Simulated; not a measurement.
# K₂NiO₂: which moments are parallel?

K₂NiO₂ (space group I4/mmm, No. 139). Collinear spins, LDA+U. Arrows show the moments; their direction in space is only a way to draw them. Other atoms are drawn small. Thin lines mark a cell that repeats in the calculation.

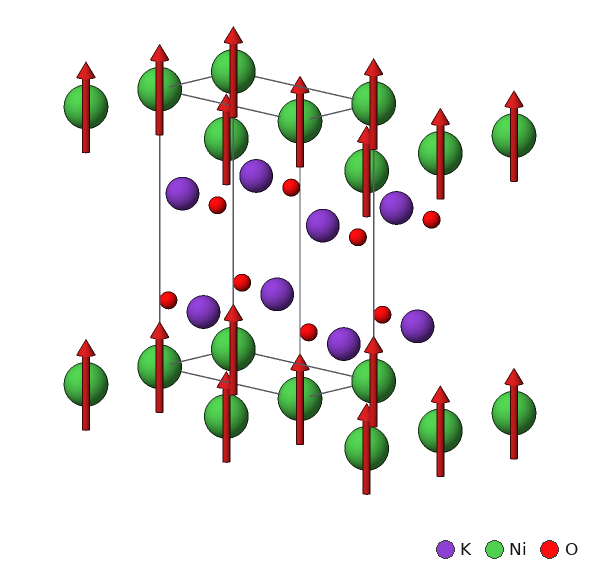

The Ni atoms carry 1.27 μB each, as the program attributes them to the atoms. Weaker moments, up to 0.26 μB on O, have no arrow. The cell that ran holds one such atom, so the moments of all Ni atoms are parallel by construction. Whether this order is the lowest in energy takes runs of other orders to tell.

Run time: 3.6 min on 4 threads of Arm Neoverse V2, shared host (SCF, LDA+U, spin-polarised, K2NiO2, 5 atoms, k-mesh 12×12×12, cutoff 420 eV).
